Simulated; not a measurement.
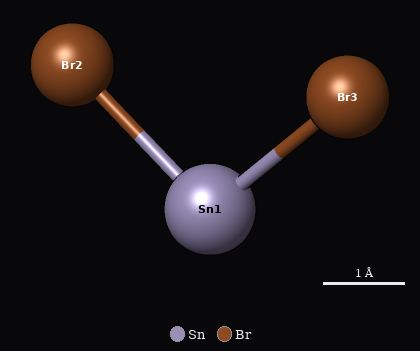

Fig. 1: The structure (ball-and-stick view, seen at a tilt; atoms are numbered from 1 in the order of the input). Sticks mark near contacts. Bond lengths as drawn: Br–Sn 2.52 Å.

# SnBr2: single-point calculation

SnBr2, computed with RHF-MP2, frozen core/def2-TZVP.

The geometry comes from this level: PBE0-D4/def2-TZVP.

## Output
```
Functional definition: HF
  name "HF"
  cite "Fock, Z. Phys. 61, 126 (1930) doi:10.1007/BF01340294"
  parent pbe
  exchange = exact_x
  correlation = 0
these checks for a lower state are left out or cut short: starts
1132 factors; integrals over basis functions are off by at most 8.0e-4 eV
mean field evaluation 1: about -145806.2175 eV, gradient 3.3e1 eV
mean field evaluation 2: about -145806.9345 eV, gradient 1.1e0 eV
mean field evaluation 4: about -145807.1087 eV, gradient 2.0e-2 eV
mean field evaluation 8: about -145807.1088 eV, gradient 1.3e-6 eV
mean field -145807.10881123 eV, -5358.3124172045 hartree, gradient 1.3e-6 eV, S^2 0.000000; 0 other end points of the search recorded, 0 dependent functions left out
22 core orbitals not correlated: weight in the atoms' cores, before any rotation towards them, 1.000 or more for the frozen orbitals, at most 0.000 for the correlated occupied ones
reference -145807.10881123 eV, -5358.3124172045 hartree; 24, 24 occupied and 100, 100 virtual orbitals, 1132 factors
second order -22.98522126 eV of doubles, -0.00000000 eV of singles
Total energy: -145830.09403248 eV, -5359.1571085058 hartree
Checks for a lower state left out: starts
```

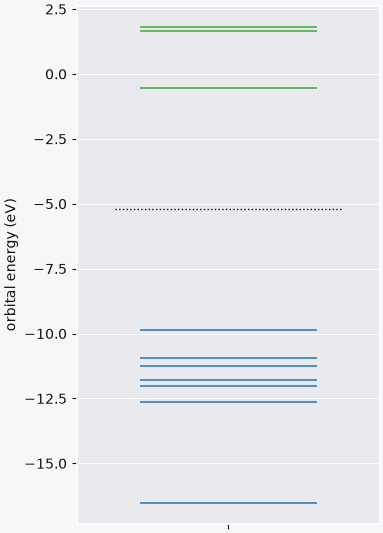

Fig. 2: Orbital energies near the frontier; the dotted line parts filled from empty levels, and levels within 0.02 eV of each other stand side by side. Highest filled −9.86 eV, lowest empty −0.55 eV, 9.31 eV apart.

This output came from the following input.

## Input
```yaml
crystal:
  periodic: [false, false, false]
  atoms:
    - {symbol: Sn, position_ang: [0.004993, -0.007059, -1.088981]}
    - {symbol: Br, position_ang: [1.913398, -0.018619, 0.553413]}
    - {symbol: Br, position_ang: [-1.918381, 0.025678, 0.535568]}
basis:
  gaussian: {orbitals: def2-TZVP, initial_orbitals: start.molden}
correlation: {method: mp2}
scf: {omitted_lower_state_checks: [starts]}
output: {orbitals: {seedname: orbitals}}
```

Command:
```bash
dft run in.yaml --threads 4 --pin off --events-out ev --progress --plain --max-ram 3916MiB
```

## Results in brief

| quantity | value |
| --- | --- |
| outcome | converged |
| total energy | −145830.0940 eV |
| mean-field energy | −145807.1088 eV |
| SCF solution under orbital rotations | stable |
| HOMO | −9.86 eV |
| LUMO | −0.55 eV |
| hardware | 4 threads of Arm Neoverse V2, 23 GiB of memory available, shared host |
| wall time | 1.4 s (CPU time 5.1 s) |
| peak memory | 0.31 GiB |
